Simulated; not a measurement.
**Run report: TiSb$_{2}$, single-point calculation**

- system: TiSb$_{2}$ (I4/mcm, 6 atoms in the cell)
- method: DFT, PBE, plane waves, PAW, no spin polarisation

The structure derives from an entry of the Crystallography Open Database. Figures and captions count atoms from 1; the log counts them from 0 in places.

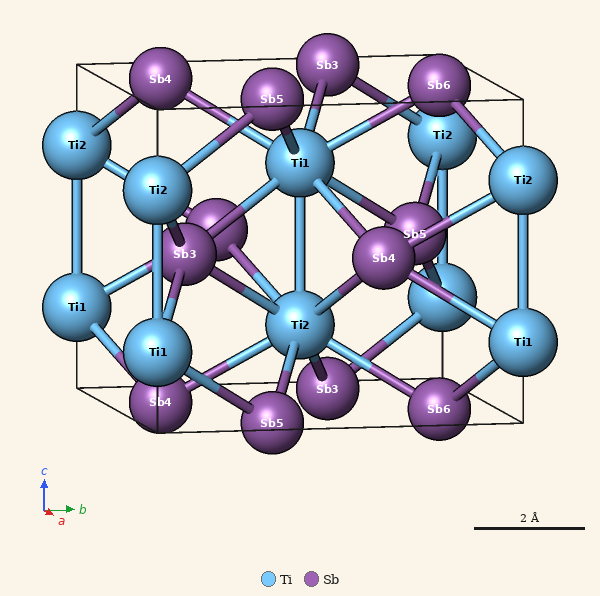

The structure as given in the input (ball-and-stick view of the cell 2 times as large as that of the calculation, set on its symmetry axes, seen slightly off an axis; atoms are numbered from 1 in the order of the input).

Input
```yaml
crystal:
  lattice:
    - [-3.4188853992, 3.4188853992, 2.9781165843]
    - [3.4188853992, -3.4188853992, 2.9781165843]
    - [3.4188853992, 3.4188853992, -2.9781165843]
  atoms:
    - { symbol: Ti, position: [0.25, 0.25, 0.0] }
    - { symbol: Ti, position: [0.75, 0.75, 0.0] }
    - { symbol: Sb, position: [0.652382855, 0.152382855, 0.80476571] }
    - { symbol: Sb, position: [0.152382855, 0.347617145, 0.5] }
    - { symbol: Sb, position: [0.347617145, 0.847617145, 0.19523429] }
    - { symbol: Sb, position: [0.847617145, 0.652382855, 0.5] }
basis:
  ecutwfc: 420
kpoints:
  mp_grid: { grid: [8, 8, 8] }
hamiltonian:
  xc: pbe
scf:
  occupations: { method: tetrahedron }
  mixing: { algorithm: anderson, beta: 0.1 }
output:
  forces: true
  eigenvalues: true
  stress: true
```

Run on 1 thread of Arm Neoverse V2, 24 GiB of memory available, shared host.

Launch command:
```bash
dft run input.yaml --threads 1 --pin off --max-ram 2560MiB --backend cpu --events-out ev --progress --plain --runs-dir out
```

The program's output
```
Warning: output.forces, output.stress, relax.cell or npt_langevin: where a Kohn–Sham band that disperses or a degenerate level is filled in part under the method tetrahedron, the forces or the stress that this run publishes need not agree with its energy (scf.occupations.method in the input reference, under Limitations); prefer a smearing scheme for the forces or the stress
Engine: dft, aarch64-unknown-linux-gnu
Pseudopotentials: kind: paw
Pseudopotential: Ti, paw, valence charge 12, recommended cutoff 420 eV (normal), Ti.paw
Pseudopotential: Sb, paw, valence charge 15, recommended cutoff 420 eV (normal), Sb.paw
Functional definition: PBE
  parameter kappa = 0.804
  parameter beta = 0.06672455060314922
  exchange = pbe_x(kappa = kappa, mu = beta*pi^2/3)
  correlation = pbe_c(beta = beta)
Crystal: 6 atoms, lattice volume = 139.242 Å³
Basis set: ecut = 420 eV, 2757 PW (Γ), exchange–correlation on 80×80×80 points (8 copies of the dense FFT grid, shifted against one another)
Bands: 51, of which v1, the nominal top of the filled ones, is band 42 counted from 1 (41 counted from 0)
Symmetry: 16 space group operations
Space group: I4/mcm (ITA 140), of the structure as read, at distance tolerance 5.2e-5 Å
k-points: 59 of 512
Non-local potential: Ti, projectors of the file, l = 0: 3, l = 1: 2, l = 2: 3, l = 3: 1
Non-local potential: Sb, projectors of the file, l = 0: 2, l = 1: 2, l = 2: 2, l = 3: 2
PAW form: soft (Blöchl's): semilocal exchange-correlation on the pseudo side does not see the compensation charge
PAW one-centre angular grid: Ti, 590 points (default); XC on 64 Gauss nodes
PAW one-centre angular grid: Sb, 590 points (default); XC on 64 Gauss nodes
Initial density: superposition of atomic densities (neutral atoms: chi_scale 0, normalization atom), corrected by the library's trained network
Initial wavefunctions: pseudopotential atomic-orbital guess
Functional: x = pbe(κ = 0.804, μ = 0.2195149727645171), c = pbe(β = 0.06672455060314922)
SCF iter   1: F=—  HF=-30939.522045 eV  |F-HF|=—  |Δ(HF+E_count)|=         —  Δρ=3.38e-3  dr2=7.66e-3  ethr=1.77e-3  ⟨swp⟩=7.4  Hψ=13420  notcnv=0
preconditioner: auto → Kerker (q_TF=auto, 2.508 Å⁻¹)  [metal: no gap  n_scr=42 (ndim 8)  ℏωp=16.7 eV  f_vac=0.000]
SCF iter   2: F=—  HF=-30939.521877 eV  |F-HF|=—  |Δ(HF+E_count)|=   1.67e-4  Δρ=3.00e-3  dr2=5.66e-3  ethr=9.11e-6  ⟨swp⟩=2.8  Hψ=4568  notcnv=0  defer=139  κ⁻¹=1.0e0(r=1)
SCF iter   3: F=—  HF=-30939.522918 eV  |F-HF|=—  |Δ(HF+E_count)|=   1.04e-3  Δρ=1.84e-3  dr2=1.95e-3  ethr=6.74e-6  ⟨swp⟩=2.0  Hψ=3512  notcnv=0  defer=145  κ⁻¹=1.7e-3(r=2)
SCF iter   4: F=—  HF=-30939.523431 eV  |F-HF|=—  |Δ(HF+E_count)|=   5.13e-4  Δρ=1.25e-3  dr2=1.13e-3  ethr=2.32e-6  ⟨swp⟩=2.0  Hψ=3249  notcnv=0  defer=151  κ⁻¹=8.0e-4(r=3)
SCF iter   5: F=—  HF=-30939.523878 eV  |F-HF|=—  |Δ(HF+E_count)|=   4.47e-4  Δρ=3.63e-4  dr2=9.10e-5  ethr=1.34e-6  ⟨swp⟩=2.4  Hψ=5660  notcnv=0  defer=151  κ⁻¹=1.3e-6(r=4)
SCF iter   6: F=—  HF=-30939.523842 eV  |F-HF|=—  |Δ(HF+E_count)|=   3.63e-5  Δρ=1.16e-4  dr2=1.16e-5  ethr=1.08e-7  ⟨swp⟩=2.5  Hψ=5753  notcnv=0  defer=151  κ⁻¹=1.6e-7(r=5)
SCF iter   7: F=—  HF=-30939.523838 eV  |F-HF|=—  |Δ(HF+E_count)|=   3.58e-6  Δρ=1.02e-4  dr2=6.33e-6  ethr=1.39e-8  ⟨swp⟩=2.0  Hψ=3374  notcnv=0  defer=151  κ⁻¹=1.1e-7(r=6)
SCF iter   8: F=—  HF=-30939.523842 eV  |F-HF|=—  |Δ(HF+E_count)|=   3.78e-6  Δρ=1.98e-5  dr2=2.88e-7  ethr=7.54e-9  ⟨swp⟩=2.5  Hψ=5772  notcnv=0  defer=151  κ⁻¹=7.2e-9(r=7)
SCF iter   9: F=—  HF=-30939.523842 eV  |F-HF|=—  |Δ(HF+E_count)|=   1.16e-7  Δρ=1.86e-5  dr2=2.05e-7  ethr=1.19e-10  ⟨swp⟩=6.8  Hψ=10826  notcnv=0  κ⁻¹=1.4e-8(r=7)
SCF iter  10: F=-30939.523842 eV  HF=-30939.523842 eV  |F-HF|=3.60e-8  |Δ(HF+E_count)|=   5.29e-7  Δρ=5.36e-6  dr2=2.85e-8  ethr=1.19e-10  ⟨swp⟩=3.0  Hψ=11988  notcnv=0
SCF 1 converged in 10 iterations: F = -30939.523842 eV  dr2 = 2.85e-8
  greatest PAW one-centre occupation: 0.999 electrons in one spin orbital (limit 2), on the Ti atom at site 1 (counted from 0), in its partial waves of l = 0
```

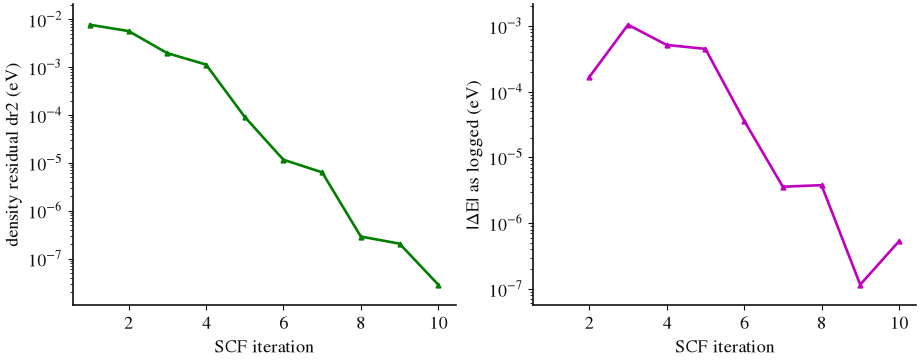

Convergence of the self-consistent field: density residual dr2 and size of the energy change against the SCF iteration. The residual falls at every step.

```
SCF converged after 10 iterations
Stability not checked: this state was not tested for a lower state beside it, because cold or Methfessel-Paxton smearing, or corrected tetrahedra, fill the levels in a way that the test cannot read (fill_not_monotonic; see scf.lower_state_search)
Free energy (F): -30939.523842 eV
Harris-Foulkes:  -30939.523842 eV  (|F-HF|=3.60e-8)
Internal energy: -30939.523810 eV  (E = F + TS)
E sigma→0 (E₀):  -30939.523842 eV
Entropy (-TS):   -0.000033 eV (-0.005 meV/atom)
Fermi energy:    12.442077 eV
--- Per-component energies (eV) ---
  E_band       = -870.979868
  E_kinetic    = 1371.420870
  E_local      = -7361.173860  (includes V_loc(G=0)·N_el)
  E_nonlocal   = 1469.808304
  E_hartree    = 3302.907971
  E_xc         = -748.804380
  E_vxc        = -629.405630  (∫ρ·V_xc dr)
  E_paw        = -20401.234228  (= ΣΔE_a)
  E_vpaw       = -2327.453018  (= ΣTr[D̂ρ^β])
  E_aug_tail   = 0.000238  (compensation charges beyond the density's cutoff)
  E_ewald      = -8572.448726
  E_smearing   = -0.000033  (= −TS)
  E_closure    = 0.000000  (closes the sum)
  Σ components = -30939.523842   (vs F -30939.523842, Δ=0.00e0)
--- Forces (eV/Å), atoms counted from 1 ---
  atom   1  Ti    -0.00000000     0.00000000     0.00000000
  atom   2  Ti     0.00000000     0.00000000    -0.00000000
  atom   3  Sb    -0.01085702    -0.01085702     0.00000000
  atom   4  Sb     0.01085702    -0.01085702     0.00000000
  atom   5  Sb     0.01085702     0.01085702     0.00000000
  atom   6  Sb    -0.01085702     0.01085702    -0.00000000
  max |Σ_I F_I| component: 2.95e-17 eV/Å
--- Stress (GPa, compression-positive) ---
       -4.496511      -0.000000       0.000000
       -0.000000      -4.496511       0.000000
        0.000000       0.000000      -4.479629
  P = ⅓ Tr σ = -4.4909 GPa (-44.909 kbar)
--- Band table (eV; the first three rows and the last of 59) ---
  k-point 0: bands = ["-44.7771", "-44.7465", "-21.1225", "-21.0817", "-21.0817", "-21.0494", "-21.0494", "-20.8383", "-16.6663", "-16.6612", "-16.6252", "-16.5924", "-16.5910", "-16.5910", "-16.5819", "-16.5819", "-16.5580", "-16.5447", "-16.5447", "-16.5380", "-16.5358", "-16.5351", "-16.5351", "-16.5265", "-16.5250", "-16.5174", "-16.4941", "-16.4941", "0.2131", "3.7476", "4.6281", "4.6281", "8.0337", "8.6526", "8.6526", "8.9659", "9.2274", "9.6518", "9.6518", "9.9883", "10.9302", "11.6131", "12.7390", "13.1444", "13.6187", "13.6187", "13.9862", "13.9862", "14.1555", "14.5512", "15.8395"]
  k-point 1: bands = ["-44.7770", "-44.7465", "-21.1226", "-21.0821", "-21.0816", "-21.0496", "-21.0494", "-20.8384", "-16.6669", "-16.6618", "-16.6273", "-16.5983", "-16.5912", "-16.5831", "-16.5814", "-16.5807", "-16.5568", "-16.5477", "-16.5453", "-16.5370", "-16.5359", "-16.5348", "-16.5328", "-16.5262", "-16.5245", "-16.5192", "-16.4945", "-16.4933", "0.3059", "3.6554", "4.3874", "4.6378", "8.1133", "8.3498", "8.6908", "8.8296", "9.4723", "9.8447", "9.9910", "10.1624", "10.8197", "11.5160", "12.9617", "13.2779", "13.4792", "13.7311", "13.9000", "13.9904", "14.2244", "14.5514", "15.4954"]
  k-point 2: bands = ["-44.7770", "-44.7465", "-21.1229", "-21.0828", "-21.0814", "-21.0501", "-21.0492", "-20.8386", "-16.6686", "-16.6627", "-16.6323", "-16.6018", "-16.5916", "-16.5801", "-16.5786", "-16.5754", "-16.5536", "-16.5521", "-16.5462", "-16.5380", "-16.5345", "-16.5341", "-16.5294", "-16.5236", "-16.5235", "-16.5233", "-16.4958", "-16.4923", "0.5749", "3.3774", "3.8536", "4.6611", "8.1603", "8.4170", "8.7997", "8.8717", "9.1294", "10.0012", "10.5470", "10.7237", "10.8847", "11.3135", "13.0393", "13.2236", "13.6968", "13.9560", "13.9575", "14.0808", "14.4032", "14.6286", "15.1081"]
  k-point 58: bands = ["-44.7769", "-44.7465", "-21.1243", "-21.0831", "-21.0831", "-21.0501", "-21.0501", "-20.8394", "-16.6731", "-16.6689", "-16.6438", "-16.6248", "-16.5719", "-16.5719", "-16.5702", "-16.5702", "-16.5545", "-16.5545", "-16.5426", "-16.5392", "-16.5358", "-16.5358", "-16.5251", "-16.5194", "-16.5161", "-16.5125", "-16.5007", "-16.5007", "2.3512", "2.9903", "2.9903", "3.0259", "6.7435", "6.9245", "9.4048", "9.4048", "9.9486", "10.5946", "11.6390", "11.9388", "11.9763", "12.9311", "12.9311", "12.9924", "13.1027", "14.2007", "14.2007", "14.3621", "14.3621", "14.7691", "15.5800"]
```

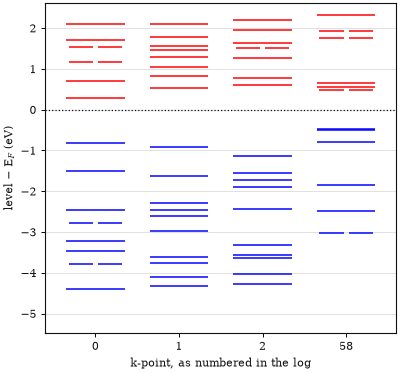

Kohn–Sham levels near the Fermi level (dotted) at the few k-points that the log prints; levels within 0.02 eV of each other stand side by side. The system is metallic on the full mesh.

Results in brief

- outcome: converged
- space group (tolerance 0.01 Å): I4/mcm (140)
- electrons treated: 84
- free energy: −30939.5238 eV
- Fermi energy: 12.442 eV
- gap on the k-point mesh: none (metallic)
- pressure: −4.49 GPa
- largest force (length of the vector): 0.015 eV/Å
- wall time: 24 s
- peak memory: 0.57 GiB

Notes

Settings chosen away from the usual ones: scf.mixing.algorithm set to anderson; scf.mixing.beta set to 0.1; scf.occupations.width removed; scf.occupations.method set to tetrahedron (from gaussian). Warnings of the run: forces and stress from tetrahedron occupations may miss the slope of the energy.
